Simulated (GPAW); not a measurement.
## EuCo2P2: which magnetic order is lowest

A self-consistent run ends on one state, which hangs on the start. Several orders of EuCo2P2 are started in GPAW and their energies compared.

Calculated with GPAW 26.7.0; PBE with U = 6 eV on Eu f; plane waves with GPAW's PAW setups, scalar-relativistic.

**Measured values to reproduce.**

“EuCo2P2: A Model Molecular-Field Helical Heisenberg Antiferromagnet” (2016, arxiv:1607.00247) quotes from earlier work for EuCo2P2, ThCr2Si2-type tetragonal (single crystal, earlier study, 15 K): moment (ordered moment per Eu) 6.9 ± 0.1 μB [measured at 15 K, not extrapolated to zero temperature].

## Step 1: Starting point

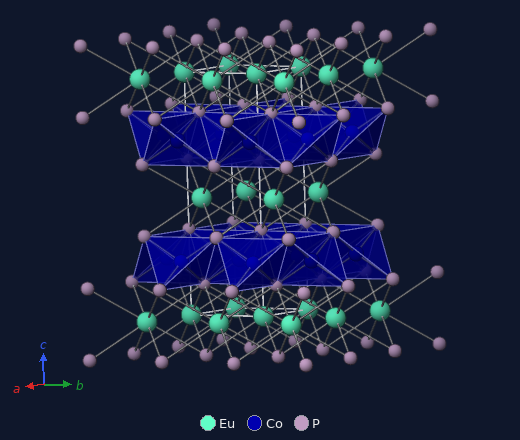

The cell as given, slightly off an axis (europium green, cobalt blue, phosphorus pink). 2×2×1 cells are drawn. This picture shows the conventional cell, with its axes. Some periodic images of atoms are drawn too.

The cell comes from a database of computed structures and need not be the stable phase.

## Step 2: Run 1 (ferro +++)

Parallel moments need no larger cell; this start tests for a ferromagnetic state only. A Hubbard term is added for the open shell, at a value in common use.

Input file order1.py:

```python
import json
import numpy as np
from ase import Atoms
from ase.parallel import paropen, parprint
from gpaw import GPAW

atoms = Atoms(['Eu', 'Co', 'Co', 'P', 'P'],
    cell=[[-1.89075679, 1.89075679, 5.43495557],
         [1.89075679, -1.89075679, 5.43495557],
         [1.89075679, 1.89075679, -5.43495557]],
    scaled_positions=[[0.0, 0.0, 0.0],
         [0.75, 0.25, 0.5],
         [0.25, 0.75, 0.5],
         [0.64789882, 0.64789882, 0.0],
         [0.35210118, 0.35210118, 0.0]],
    pbc=True,
    magmoms=[7.0, 2.0, 2.0, 0.0, 0.0])
atoms.calc = GPAW(mode={'name': 'pw', 'ecut': 700},
    xc='PBE',
    kpts={'size': (12, 12, 12), 'gamma': True},
    occupations={'name': 'fermi-dirac', 'width': 0.1},
    convergence={'density': 1e-05, 'energy': 1e-05},
    maxiter=200,
    setups={'Eu': ':f,6.0'},
    symmetry={'tolerance': 1e-4},
    txt='order1.txt')
e = atoms.get_potential_energy(force_consistent=True)
res = {'free_energy': e, 'energy_sigma0': atoms.get_potential_energy(), 'fermi_energy': atoms.calc.get_fermi_level()}
res['moments'] = atoms.get_magnetic_moments().tolist()
res['total'] = atoms.get_magnetic_moment()
parprint('site moments (muB):', np.round(res['moments'], 3))
parprint(f"total moment: {res['total']:.3f} muB")
parprint(f'free energy: {e:.6f} eV')
atoms.calc.write('order1.gpw')
with paropen('results.json', 'w') as f:
    json.dump(res, f)
```

On the command line:

```bash
> OMP_NUM_THREADS=1 mpirun -n 8 gpaw python order1.py > order1.log
```

Numbers of over 12 decimals in the logs are rounded to 6 here.

Log:

```text
UserWarning: The angles between your unit-cell vectors are 143.6, 143.6 and 52.4 degrees.  Results may be wrong!  Please Niggli-reduce your unit-cell so that the angles are closer to 90 degrees:

  from ase.build import niggli_reduce
  niggli_reduce(atoms)

UserWarning: The angles between your unit-cell vectors are 143.6, 143.6 and 52.4 degrees.  Results may be wrong!  Please Niggli-reduce your unit-cell so that the angles are closer to 90 degrees:

  from ase.build import niggli_reduce
  niggli_reduce(atoms)

UserWarning: The angles between your unit-cell vectors are 143.6, 143.6 and 52.4 degrees.  Results may be wrong!  Please Niggli-reduce your unit-cell so that the angles are closer to 90 degrees:

  from ase.build import niggli_reduce
  niggli_reduce(atoms)

UserWarning: The angles between your unit-cell vectors are 143.6, 143.6 and 52.4 degrees.  Results may be wrong!  Please Niggli-reduce your unit-cell so that the angles are closer to 90 degrees:

  from ase.build import niggli_reduce
  niggli_reduce(atoms)

UserWarning: The angles between your unit-cell vectors are 143.6, 143.6 and 52.4 degrees.  Results may be wrong!  Please Niggli-reduce your unit-cell so that the angles are closer to 90 degrees:

  from ase.build import niggli_reduce
  niggli_reduce(atoms)

UserWarning: The angles between your unit-cell vectors are 143.6, 143.6 and 52.4 degrees.  Results may be wrong!  Please Niggli-reduce your unit-cell so that the angles are closer to 90 degrees:

  from ase.build import niggli_reduce
  niggli_reduce(atoms)

UserWarning: The angles between your unit-cell vectors are 143.6, 143.6 and 52.4 degrees.  Results may be wrong!  Please Niggli-reduce your unit-cell so that the angles are closer to 90 degrees:

  from ase.build import niggli_reduce
  niggli_reduce(atoms)

UserWarning: The angles between your unit-cell vectors are 143.6, 143.6 and 52.4 degrees.  Results may be wrong!  Please Niggli-reduce your unit-cell so that the angles are closer to 90 degrees:

  from ase.build import niggli_reduce
  niggli_reduce(atoms)

site moments (muB): [ 6.755  0.43   0.43  -0.01  -0.01 ]
total moment: 7.946 muB
free energy: -41.379301 eV

--- order1.txt ---
Input parameters:
  mode=PW(ecut=700),
  convergence={'density': 1e-05, 'energy': 1e-05},
  kpts=MonkhorstPack(size=(12, 12, 12), gamma=True),
  maxiter=200,
  occupations=Occupations(name='fermi-dirac', width=0.1),
  setups={'Eu': ':f,6.0'},
  symmetry=Symmetry(tolerance=0.0001),
  xc=XC(name='PBE')

Diagonalizing LCAO Hamiltonian
Converting LCAO to pw mode

       P

       PCo

            Co

       Eu

Atoms  # Å, Bohr magnetons
|   | symbol |         x |        y |        z |    initial magnetic moments |
|---|--------|-----------|----------|----------|-----------------------------|
| 0 |     Eu |  0.000000 | 0.000000 | 0.000000 | ( 0.0000,  0.0000,  7.0000) |
| 1 |     Co |  0.000000 | 1.890757 | 2.717478 | ( 0.0000,  0.0000,  2.0000) |
| 2 |     Co |  1.890757 | 0.000000 | 2.717478 | ( 0.0000,  0.0000,  2.0000) |
| 3 |      P | -0.000000 | 0.000000 | 7.042603 | ( 0.0000,  0.0000,  0.0000) |
| 4 |      P | -0.000000 | 0.000000 | 3.827309 | ( 0.0000,  0.0000,  0.0000) |

Unit cell  # Å
| periodic |         x |         y |         z |  lengths |     angles |
|----------|-----------|-----------|-----------|----------|------------|
|      yes | -1.890757 |  1.890757 |  5.434956 | 6.057117 | 143.621752 |
|      yes |  1.890757 | -1.890757 |  5.434956 | 6.057117 | 143.621752 |
|      yes |  1.890757 |  1.890757 | -5.434956 | 6.057117 |  52.393282 |

Number of symmetries: 16

BZ-sampling:
  Number of BZ points: 1728
  Number of IBZ points: 163

  Monkhorst-Pack size: [12, 12, 12]
  Monkhorst-Pack shift: [0.041667, 0.041667, 0.041667]

K-points  # in reciprocal-cell coordinates
|     |                                coordinates |     weight |
|-----|--------------------------------------------|------------|
|   0 | ( -0.00000000,  -0.00000000,  -0.00000000) | 0.00057870 |
|   1 | (  0.08333333,  -0.08333333,  -0.00000000) | 0.00231481 |
|   2 | (  0.08333333,  -0.08333333,   0.08333333) | 0.00231481 |
|   3 | (  0.08333333,  -0.00000000,  -0.00000000) | 0.00462963 |
|   4 | (  0.08333333,   0.08333333,  -0.08333333) | 0.00115741 |
|   5 | (  0.16666667,  -0.16666667,  -0.00000000) | 0.00231481 |
|   6 | (  0.16666667,  -0.16666667,   0.08333333) | 0.00462963 |
|   7 | (  0.16666667,  -0.16666667,   0.16666667) | 0.00231481 |
|   8 | (  0.16666667,  -0.08333333,  -0.00000000) | 0.00925926 |
|   9 | (  0.16666667,  -0.08333333,   0.08333333) | 0.00462963 |
| ... |                                            |            |
| 162 | (  0.50000000,   0.50000000,   0.50000000) | 0.00057870 |

Plane wave coefficients: 3303
Cutoff: 700.0 eV

Spin-components: 2 (collinear spins)
Bands:           38
Projectors:      30
Spin-degeneracy: 1
Datatype:        complex128

Parallelization:
  kpt:    8
  domain: 1
  band:   1

Density:
  Valence electrons: 45.0
  Components: 2
  Grid points: [40 40 40]
  Charge: 0.0  # |e|

Potential:
  Grid points: [40 40 40]

species:
  Eu:
    name:    Europium
    Z:       63.0
    valence: 17
    core:    46
    charge:  0.0  # [|e|]
    Hubbard: {U: 6.0,  # eV
              l: 3,
              scale: True}
    compensation charges:
      type: gauss
      rc: 0.35  # [Å]
      lmax: 2
    cutoffs:
      filter: 1.17  # [Å]
      core: 1.91  # [Å]
    projectors
    | kind |    occ | energy [eV] | rcut [Å] |
    |------|--------|-------------|----------|
    |   5s |  2.000 |     -44.666 |    1.164 |
    |   6s |  2.000 |      -3.623 |    1.164 |
    |   5p |  6.000 |     -23.775 |    1.164 |
    |   6p |  0.000 |      -1.197 |    1.164 |
    |   5d |  0.000 |      -1.557 |    1.164 |
    |   4f |  7.000 |      -2.712 |    1.164 |
    |    d |        |      25.654 |    1.164 |
    |    f |        |      24.500 |    1.164 |

    Using partial waves for Eu as LCAO basis

  Co:
    name:    Cobalt
    Z:       27.0
    valence: 9
    core:    18
    charge:  0.0  # [|e|]
    compensation charges:
      type: gauss
      rc: 0.32  # [Å]
      lmax: 2
    cutoffs:
      filter: 1.87  # [Å]
      core: 2.55  # [Å]
    projectors
    | kind |    occ | energy [eV] | rcut [Å] |
    |------|--------|-------------|----------|
    |   4s |  2.000 |      -5.469 |    1.005 |
    |   4p |  0.000 |      -1.277 |    1.058 |
    |   3d |  7.000 |      -8.205 |    1.005 |
    |    s |        |      21.742 |    1.005 |
    |    p |        |      25.934 |    1.058 |
    |    d |        |      19.007 |    1.005 |

    Using partial waves for Co as LCAO basis

  P:
    name:    Phosphorus
    Z:       15.0
    valence: 5
    core:    10
    charge:  0.0  # [|e|]
    compensation charges:
      type: gauss
      rc: 0.30  # [Å]
      lmax: 2
    cutoffs:
      filter: 1.69  # [Å]
      core: 1.81  # [Å]
    projectors
    | kind |    occ | energy [eV] | rcut [Å] |
    |------|--------|-------------|----------|
    |   3s |  2.000 |     -13.968 |    0.953 |
    |   3p |  3.000 |      -5.506 |    0.953 |
    |    s |        |      13.244 |    0.953 |
    |    p |        |      21.705 |    0.953 |
    |    d |        |       0.000 |    0.953 |

    Using partial waves for P as LCAO basis

Reference energy: -389492.058740  # eV

eigensolver:
  PPCG
  Converge bands: occupied
  niter=2

density mixing:
  MSR1-Mixer
  Pratt-step length: 0.05
  Maximum mixing coefficient: 0.75
  Old densities: 10
  SVD Regularization: 0.005
  Good broyden scale: 1.0
  Trust region scale: 1.0
  Backstep threshold: 4.0
  History deletion threshold: 6.0
  Fourier metric: weight=20.0, sigma=0.015

occupation numbers:
  Fermi-Dirac:
    width: 0.1000  # eV

poisson solver:
  ecut: 5600.0  # eV

xc functional:
  name: PBE with 2 nearest neighbor stencil

convergence criteria:
- Maximum integral of absolute [dens]ity change: 1e-05 electrons / valence electron
- Maximum [total energy] change in last 3 cyles: 1e-05 eV / valence electron
- Maximum integral of absolute [eigenst]ate change: 4e-08 eV^2 / valence electron
maximum number of iterations: 200

SCF iterations
|iter     |      energy | eigst |  dens |  magmom |
|---------|-------------|-------|-------|---------|
|iter:   1|       0s |  -42.359974 | +0.69 |       | +11.0184|
|iter:   2|      17s |  -41.069556 | -0.71 | -0.65 | +10.7912|
|iter:   3|      34s |  -41.018164 | -2.41 | -1.01 | +10.7018|
|iter:   4|      50s |  -41.005927 | -1.47 | -1.04 | +10.0402|
|iter:   5|      67s |  -41.284517 | -2.02 | -1.26 |  +9.4963|
|iter:   6|      83s |  -41.370780 | -1.30 | -1.25 |  +9.0507|
|iter:   7|     100s |  -41.336736 | -2.01 | -1.46 |  +8.3876|
|iter:   8|     116s |  -41.396683 | -2.47 | -1.71 |  +7.8491|
|iter:   9|     132s |  -41.336266 | -2.47 | -1.74 |  +7.8568|
|iter:  10|     149s |  -41.325874 | -3.15 | -2.14 |  +7.8769|
|iter:  11|     166s |  -41.323602 | -3.77 | -2.43 |  +7.9115|
|iter:  12|     182s |  -41.323024 | -4.15 | -2.80 |  +7.9404|
|iter:  13|     199s |  -41.323144 | -5.23 | -3.33 |  +7.9431|
|iter:  14|     215s |  -41.323215c| -6.10 | -3.91 |  +7.9447|
|iter:  15|     232s |  -41.323252c| -7.04 | -4.29 |  +7.9450|
|iter:  16|     249s |  -41.323274c| -7.52c| -4.68 |  +7.9456|
|iter:  17|     257s |  -41.323281c| -7.78c| -5.08c|  +7.9457|

Converged in 17 steps
Energy contributions relative to reference atoms: (reference = -389492.058740)

Energy contributions:
  Kinetic:          76.580899
  Coulomb:         -63.545152
  Zero:             -0.610709
  External:          0.000000
  Xc:              -53.692297
  Entropy:          -0.112041
  Spinorbit:         0.000000
  ----------------------------
  Free energy:     -41.379301
  Extrapolated:    -41.323281

dipole moment: (-20.599205, -20.599205, -0.557747)  # |e|*Ang

Total magnetic moment: (0.000000, 0.000000, 7.945749)

Local magnetic moments
|        x |        y |         z |
|----------|----------|-----------|
| 0.000000 | 0.000000 |  6.754551 |  # Eu   0
| 0.000000 | 0.000000 |  0.429836 |  # Co   1
| 0.000000 | 0.000000 |  0.429836 |  # Co   2
| 0.000000 | 0.000000 | -0.010203 |  # P    3
| 0.000000 | 0.000000 | -0.010203 |  # P    4

Fermi level: 10.243
Eigenvalues  # (at kpt = [-0.000, -0.000, -0.000])
| band index |      eig [eV] | occ [0-1] |      eig [eV] | occ [0-1] |
|------------|---------------|-----------|---------------|-----------|
|          0 |       -29.669 |     1.000 |       -26.535 |     1.000 |
|        ... |               |           |               |           |
|         14 |         8.646 |     1.000 |         9.031 |     1.000 |
|         15 |         8.854 |     1.000 |         9.206 |     1.000 |
|         16 |         8.854 |     1.000 |         9.550 |     0.999 |
|         17 |         8.910 |     1.000 |         9.550 |     0.999 |
|         18 |         8.943 |     1.000 |        10.361 |     0.236 |
|         19 |         8.990 |     1.000 |        11.009 |     0.000 |
|         20 |         8.990 |     1.000 |        12.557 |     0.000 |
|         21 |         9.042 |     1.000 |        12.557 |     0.000 |
|         22 |         9.130 |     1.000 |        13.961 |     0.000 |
|         23 |         9.236 |     1.000 |        14.296 |     0.000 |
|         24 |         9.236 |     1.000 |        14.431 |     0.000 |
|         25 |         9.471 |     1.000 |        15.241 |     0.000 |
|         26 |        10.310 |     0.339 |        16.100 |     0.000 |
|         27 |        12.466 |     0.000 |        16.110 |     0.000 |
|         28 |        12.466 |     0.000 |        16.602 |     0.000 |
|         29 |        13.818 |     0.000 |        16.602 |     0.000 |
|        ... |               |           |               |           |
|         37 |        19.122 |     0.000 |        19.846 |     0.000 |

No gap
No difference between direct/indirect transitions
```

Elapsed: 4.8 min, on 8 MPI ranks of Arm Neoverse V2, shared host; peak memory 3.7 GiB.

The program warns that the cell vectors are strongly skewed. A reduced cell would be the safer input.

Spin moment in the augmentation sphere by atom:

```csv
atom,spin moment in the augmentation sphere (μB)
Eu1,6.75
Co2,0.43
Co3,0.43
P4,-0.01
P5,-0.01
```

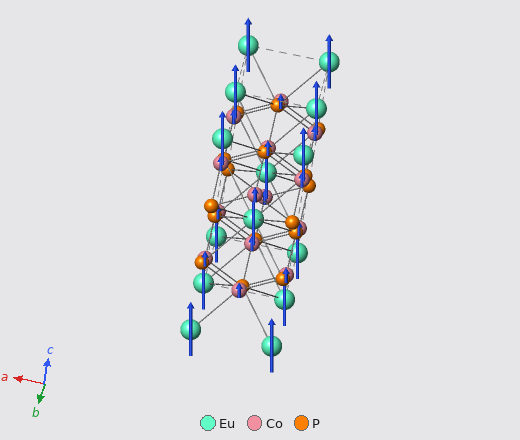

Spin moment in the augmentation sphere as arrows, the longest 6.75 μB. Up and down stand for the sign. Arrows give size and sign along the axis of quantisation, drawn up and down the page. Each arrow also spans its atom, so small moments look longer than they are. 1×2×1 conventional cells are drawn. Some periodic images of atoms are drawn too.

This step gave:

| Item | Value |
| --- | --- |
| magnetization | 7.946 μB |
| final state | ferromagnetic |

After 17 cycles the largest moment stands at 6.75 μB.

(Continued in part 2 of 2.)

[Logs and program files are shortened in this print: banners, set-up blocks, solver, clock and traceback lines can be left out without a mark of their own.]

[Logs are printed without paths, hosts, clocks, repeated set-up lines and the standing remarks that a program may print on its own settings, such as how far it seeks lower states.]

[Hosts, paths, dates, database ids (printed as entryN), source tags and the programs' standing remarks are cut or masked in the printed files.]

[Where a cell is said to come from a database of computed structures, the database is the Materials Project.]
